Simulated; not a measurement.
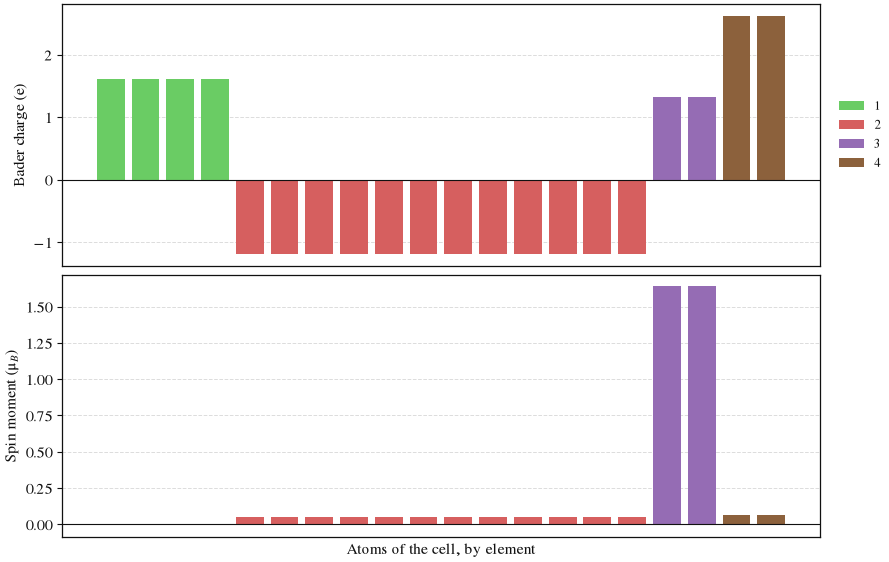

Bader charges of the atoms (positive: electrons lost), with their spin moments below.

Calculation on Sr2NiMoO6, space group Fm-3m, 20 atoms in the cell.

Method: DFT with PBE, PAW plane waves, Ueff = 1.66 eV on Mo d; Ueff = 2.56 eV on Ni d, spin-polarised, 3×4×3 k mesh, 420 eV cutoff, Gaussian smearing of 0.24 eV.

Q: Which number is which element?

A: 1 is Sr; 2 is O; 3 is Ni; 4 is Mo. The Bader charges are Mo +2.62 e, Sr +1.61 e, Ni +1.32 e and O −1.19 e.

The atoms aren't at rest in this cell (largest force 2.0 eV/Å), so the relaxed material can differ.

Run time: the run behind this (20 atoms in its input) needed 63 s of wall time on 4 threads (processor not recorded). The program was a development build.
